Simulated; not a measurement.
# Cost against accuracy in the optics of NiH2O2 (model structure)

Settings are changed, step by step, from a base run on NiH2O2 (model structure). The structure is a model built here, which may or may not match a known phase.

Method: DFT, PBE, plane-wave PAW, default files, scalar-relativistic, independent-particle optical response without local fields.

## Step 1: Starting point

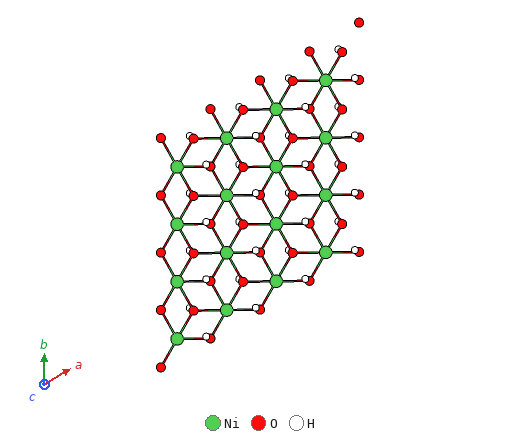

The cell as given, from above (nickel green, oxygen red, hydrogen white). 4×4×1 cells are drawn. Bonds to atoms that aren't drawn are left out. Some periodic images of atoms are drawn too.

The cell holds 5 atoms: 1 Ni, 2 O and 2 H. Its edges and angles: a = 3.036 Å, b = 3.036 Å, c = 31.379 Å, α = 90.0°, β = 90.0°, γ = 59.8°. All Mg replaced by Ni in a single layer of MgH2O2. Vacuum lies along c. The height across the vacuum is the one that the program set for its solve, not the one typed.

## Step 2: Relaxation

The structure was built or cut out here, so it is relaxed before any spectrum is computed.

This step: DFT, PBE, plane-wave PAW, default files, scalar-relativistic, relaxation.

Input file input.yaml:

```yaml
crystal:
  lattice:
    - [3.03551772, 0.0, 0.0]
    - [1.52781565, 2.62300345, 0.0]
    - [0.0, 0.0, 19.97103023]
  atoms:
    - { symbol: Ni, position: [0.32734111, 0.33081311, 0.5], spin: 1.0 }
    - { symbol: O, position: [0.0, 0.0, 0.55013869] }
    - { symbol: O, position: [0.65815421, 0.65815421, 0.44986131] }
    - { symbol: H, position: [0.91421383, 0.07616783, 0.5948791] }
    - { symbol: H, position: [0.58198638, 0.74394038, 0.4051209] }
  periodic: [true, true, false]
magnetization:
  spin_polarized: true
kpoints:
  mp_grid: { grid: [10, 10, 1] }
scf:
  occupations: { method: fermi_dirac, width: 0.05 }
hamiltonian:
  xc: pbe
  pseudopotentials: { kind: paw }
output:
  forces: true
  stress: true
relax:
  f_tol: 0.02
  max_steps: 50
  cell: {}
```

On the command line:

```bash
dft run input.yaml --threads 4 --pin off --max-ram 8192MiB --backend cpu --events-out ev --progress --plain --runs-dir out
```

Numbers of over 12 decimals in the logs are rounded to 6 here.

The program printed:

```text
[...]
cell:  # Å, volume = 271.0648 Å³
    - [3.158298, -0.00599181, 0]
    - [1.584435, 2.732114, 0]
    - [0, 0, 31.379333]
  atoms:
    - { symbol: Ni, position: [0.296339, 0.361815, 0.318219] }
    - { symbol: O, position: [-0.036987, 0.028484, 0.349959] }
    - { symbol: O, position: [0.629670, 0.695141, 0.286480] }
    - { symbol: H, position: [0.962998, 0.028479, 0.380811] }
    - { symbol: H, position: [0.629676, 0.695156, 0.255628] }
[key lines of the parts left out:]
SCF converged after 10 iterations
Magnetization: 2.0000 μB (17.0000 up, 15.0000 down)
Free energy (F): -7005.448697 eV
Fermi energy:    -1.941086 eV
P = ½ c Tr σ = 0.0031 N/m
```

Wall time 27 s (4 threads of AMD EPYC 9R45, shared host); peak memory 0.81 GiB.

With the open boundary the program solves in a cell lengthened to 31.4 Å along the normal; volumes below are of that cell.

Step by step:

| step | energy less that of the first step (eV) | largest force component (eV/Å) | volume (Å³) |
| --- | --- | --- | --- |
| 1 | 0.0000 | 2.2987 | 249.85 |
| 2 | -0.1669 | 0.5069 | 256.72 |
| 3 | -0.2157 | 0.3623 | 265.94 |
| 4 | -0.2281 | 0.2465 | 269.80 |
| 5 | -0.2262 | 0.5344 | 269.45 |
| 6 | -0.2332 | 0.0456 | 268.62 |
| 7 | -0.2337 | 0.0053 | 268.24 |
| 8* | -0.2579 | 0.0035 | 268.24 |
| 9 | -0.2572 | 0.0098 | 270.54 |
| 10 | -0.2568 | 0.0006 | 271.06 |
| 11* | -0.2593 | 0.0009 | 271.06 |

Relaxation steps marked * repeat the geometry before them on a plane-wave basis chosen anew for their cell, so energy and pressure can jump there. Relaxation step 5 was tried and not accepted.

The run keeps the 2 symmetry operations that it works with, so distortions that break them were not tested.

| cell as run | before | after | change |
| --- | --- | --- | --- |
| a (Å) | 3.036 | 3.158 | +4.0 % |
| b (Å) | 3.036 | 3.158 | +4.0 % |
| γ (°) | 59.78 | 60.00 | +0.4 % |

The atoms that moved most (Å, along periodic axes as changes of fractional coordinates times the final cell, across vacuum about the mean position):

| atom | dx | dy | dz | length |
| --- | --- | --- | --- | --- |
| H5 | 0.073 | -0.134 | -0.069 | 0.167 |
| H4 | 0.079 | -0.131 | 0.069 | 0.167 |
| O2 | -0.072 | 0.078 | -0.005 | 0.106 |
| O3 | -0.031 | 0.101 | 0.005 | 0.106 |
| Ni1 | -0.049 | 0.085 | 0.000 | 0.098 |

The relaxation ends with a largest force component of 9.4e-4 eV/Å.

## Step 3: Spectrum

With the density converged, the vertical transitions are summed over the zone.

This step: DFT, PBE, plane-wave PAW, default files, scalar-relativistic, independent-particle optical response without local fields.

Input file input.yaml:

```yaml
crystal:
  lattice:
    - [3.1582978402, -0.0059918063, 0.0]
    - [1.5844349408, 2.732114029, 0.0]
    - [0.0, 0.0, 18.93]
  atoms:
    - { symbol: Ni, position: [0.2963389558, 0.3618152562, 0.5], spin: 1.0 }
    - { symbol: O, position: [-0.0369868534, 0.0284843333, 0.5526135034] }
    - { symbol: O, position: [0.6296698787, 0.6951410654, 0.4473864966] }
    - { symbol: H, position: [0.9629979369, 0.0284786, 0.6037551761] }
    - { symbol: H, position: [0.629675612, 0.6951562751, 0.3962448239] }
magnetization:
  spin_polarized: true
kpoints:
  mp_grid: { grid: [10, 10, 1] }
scf:
  occupations: { method: gaussian, width: 0.02 }
hamiltonian:
  xc: pbe
  pseudopotentials: { kind: paw }
output:
  optics:
    e_range: [0, 20]
    de: 0.05
    sigma: 0.1
    nscf_kmesh: { grid: [15, 15, 1] }
    bands: { spectra_wanted_up_to: 20 }
```

The program printed:

```text
[...]
Crystal: 5 atoms, lattice volume = 163.523 Å³
Basis set: ecut = 420 eV, 3147 PW (Γ)
Bands: 22, of which v1, the nominal top of the filled ones, is band 16 counted from 1 (15 counted from 0)
[...]
k-points: 31 of 100
[...]
SCF 1 converged in 15 iterations: F = -7005.448719 eV  dr2 = 4.60e-14
[...]
SCF converged after 15 iterations
Magnetization: 2.0000 μB (17.0000 up, 15.0000 down)
[...]
Free energy (F): -7005.448719 eV
[...]
Fermi energy:    0.351533 eV
[...]
(head of the table of spectra)
# eps_inf(xx yy zz) = 1.891500 1.891511 1.742920
# eps_inf_bands = all
# eps_inf_summed_bands(xx yy zz) = 1.859029 1.859040 1.713816
# eps_inf_completed(xx yy zz) = 1.891500 1.891511 1.742920
# k_sum = mesh_cells
# eps2_relative_error = 0.0007
# eps_inf_relative_error = 0.0043
# f_sum_n_eff(xx yy zz) = 12.522627 12.522711 13.598721 of n_electrons = 32.000000
# f_sum_n_eff_momentum_only(xx yy zz) = 10.591260 10.590957 11.581253
# n_bands = 76
# n_bands_set_by = photon_energy
# valid_up_to_ev = 26.237728
# evaluated_top_ev = 136.550000
# all_electron_strengths = true
# band_completion = completed
# lanczos_steps = 7
# wanted_up_to_ev = 20.000000
# change_inside_cells = 0.0003 (estimated)
```

It took 21 s on 4 threads; peak memory 2 GiB; 81 s of CPU time.

Read-outs, printed or worked out from the files:

| Quantity | Value |
| --- | --- |
| magnetization | 2.000 μB |
| absolute magnetization | 2.044 μB |
| site moments | 1.597, 0.07159, 0.07159, 0.001400, 0.001400 μB |
| static polarisability along x | 1.343 Å |
| onset (0.5 % absorbance, or the direct gap if higher) | 1.688 eV |
| strongest absorbance peak | 12.61 eV |
| peak absorbance | 9.066 % |
| least direct gap on the mesh | 1.096 eV |
| bands summed | 76 |
| spectra valid up to | 26.24 eV |
| program's estimate of the k-sum error in Im epsilon | 0.07 % |
| electrons in the f-sum | 12.52 |

The absorbance of the free sheet, E ∥ x or y has structure finer than the step of the table below, so its rows give means over 1 eV, whole bins alone (the curve runs from 0 to 20 eV). Peaks (eV: height): 2.3: 1.89, 5.0: 7.63, 5.4: 7.83, 12.6: 9.06, 16.4: 8.21.

Table of absorbance of the free sheet, E ∥ x or y by photon energy; means over each step:

| photon energy (eV) | absorbance of the free sheet, E ∥ x or y (%) |
| --- | --- |
| 1 | 0.0158 |
| 2 | 1.11 |
| 3 | 0.512 |
| 4 | 1.65 |
| 5 | 5.50 |
| 6 | 3.35 |
| 7 | 1.46 |
| 8 | 1.94 |
| 9 | 3.36 |
| 10 | 3.92 |
| 11 | 4.29 |
| 12 | 5.80 |
| 13 | 8.32 |
| 14 | 6.97 |
| 15 | 6.23 |
| 16 | 7.90 |
| 17 | 6.51 |
| 18 | 4.84 |
| 19 | 4.38 |

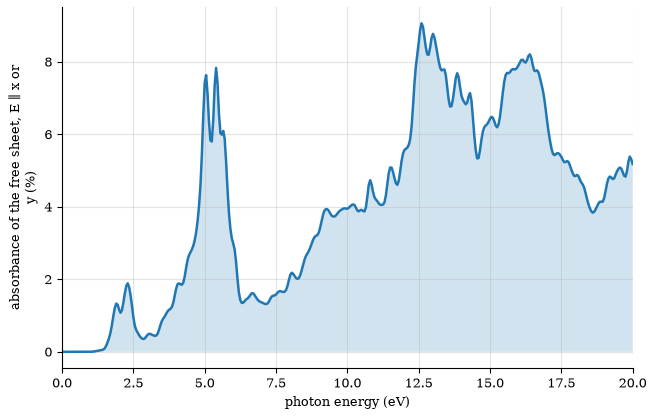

Absorbance of the free sheet, E ∥ x or y against photon energy.

## Step 4: Functional PBEsol

Another local or semilocal functional on the same cell shows how much of the result is the choice of functional.

This step: DFT, PBEsol, plane-wave PAW, default files, scalar-relativistic, independent-particle optical response without local fields.

input.yaml, as its differences from that of step 3:

```diff
@@ -18,3 +18,3 @@
 hamiltonian:
-  xc: pbe
+  xc: pbesol
   pseudopotentials: { kind: paw }
```

The program printed:

```text
[...]
Crystal: 5 atoms, lattice volume = 163.523 Å³
Basis set: ecut = 420 eV, 3147 PW (Γ)
Bands: 22, of which v1, the nominal top of the filled ones, is band 16 counted from 1 (15 counted from 0)
[...]
k-points: 31 of 100
[...]
SCF 1 converged in 15 iterations: F = -6956.859702 eV  dr2 = 1.08e-13
[...]
SCF converged after 15 iterations
Magnetization: 2.0000 μB (17.0000 up, 15.0000 down)
[...]
Free energy (F): -6956.859702 eV
[...]
Fermi energy:    0.390499 eV
[...]
(head of the table of spectra)
# eps_inf(xx yy zz) = 1.970831 1.970840 1.757122
# eps_inf_bands = all
# eps_inf_summed_bands(xx yy zz) = 1.938490 1.938499 1.728091
# eps_inf_completed(xx yy zz) = 1.970831 1.970840 1.757122
# k_sum = mesh_cells
# eps2_relative_error = 0.0006
# eps_inf_relative_error = 0.0042
# f_sum_n_eff(xx yy zz) = 12.596619 12.596511 13.654477 of n_electrons = 32.000000
# f_sum_n_eff_momentum_only(xx yy zz) = 10.684939 10.684657 11.638573
# n_bands = 76
# n_bands_set_by = photon_energy
# valid_up_to_ev = 26.212928
# evaluated_top_ev = 136.200000
# all_electron_strengths = true
# band_completion = completed
# lanczos_steps = 7
# wanted_up_to_ev = 20.000000
# change_inside_cells = 0.0003 (estimated)
```

Elapsed: 21 s, on 4 threads; peak memory 2 GiB; 79 s of CPU time.

This step gave:

```
absolute magnetization                                : 2.047 μB
site moments                                          : 1.583, 0.07511, 0.07511, 0.001341, 0.001341 μB
static polarisability along x                         : 1.462 Å
onset (0.5 % absorbance, or the direct gap if higher) : 1.510 eV
strongest absorbance peak                             : 12.57 eV
peak absorbance                                       : 9.048 %
least direct gap on the mesh                          : 1.106 eV
spectra valid up to                                   : 26.21 eV
program's estimate of the k-sum error in Im epsilon   : 0.06 %
electrons in the f-sum                                : 12.60
```

The absorbance of the free sheet has structure finer than the step of the table below, so its rows give means over 1 eV, whole bins alone (the curve runs from 0 to 20 eV). Peaks (eV: height): base run 2.3: 1.89, 5.0: 7.63, 5.4: 7.83, 12.6: 9.06, 16.4: 8.21; functional PBEsol 2.0: 2.16, 5.0: 7.69, 5.3: 7.93, 12.6: 9.03, 13.8: 8.08, 15.6: 8.42.

The runs together. The absorbance of the free sheet by photon energy; means over each step:

| photon energy (eV) | base run (%) | functional PBEsol (%) |
| --- | --- | --- |
| 1 | 0.0158 | 0.0348 |
| 2 | 1.11 | 1.29 |
| 3 | 0.512 | 0.427 |
| 4 | 1.65 | 1.93 |
| 5 | 5.50 | 5.97 |
| 6 | 3.35 | 3.00 |
| 7 | 1.46 | 1.55 |
| 8 | 1.94 | 2.07 |
| 9 | 3.36 | 3.54 |
| 10 | 3.92 | 3.97 |
| 11 | 4.29 | 4.39 |
| 12 | 5.80 | 6.16 |
| 13 | 8.32 | 8.24 |
| 14 | 6.97 | 6.90 |
| 15 | 6.23 | 6.53 |
| 16 | 7.90 | 7.99 |
| 17 | 6.51 | 6.25 |
| 18 | 4.84 | 4.61 |
| 19 | 4.38 | 4.52 |

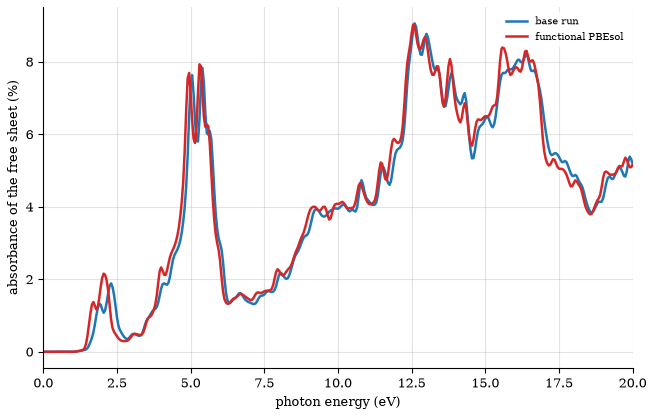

Absorbance of the free sheet against photon energy.

The static polarisability goes from 1.34 to 1.46 Å, the least direct gap goes from 1.10 to 1.11 eV, the onset goes from 1.69 to 1.51 eV and the strongest peak stays at 12.6 eV, at about the same cost.

## Step 5: What came out

```yaml
static_polarisability_along_x: 1.34 Å
onset_0p5_absorbance_or_the_direct_gap_if_higher: 1.69 eV
strongest_absorbance_peak: 12.6 eV
peak_absorbance: 9.07 %
```

The static polarisability moves in “functional PBEsol” (+9 %). The absorbance passes 0.5 % only at 1.69 eV, 0.59 eV above the least direct gap: the lowest transitions are weak or forbidden for this polarisation, or few states take part. Excitons and phonon-assisted transitions are missing, and so are local fields; PBE gaps are as a rule too small, which pulls the onset down and the polarisability up. In the base run ε includes the program's bounded estimate of what the bands above those summed add. The magnetic state comes from one start and need not be the lowest. In the base run the cell is 18.9 Å high, and the in-plane polarisability is (ε − 1) times that height over 4π; a run in another cell uses its own height.

[Logs are printed without paths, hosts, clocks, repeated set-up lines and the standing remarks that a program may print on its own settings, such as how far it seeks lower states.]

[Hosts, paths, dates, database ids (printed as entryN), source tags and the programs' standing remarks are cut or masked in the printed files.]
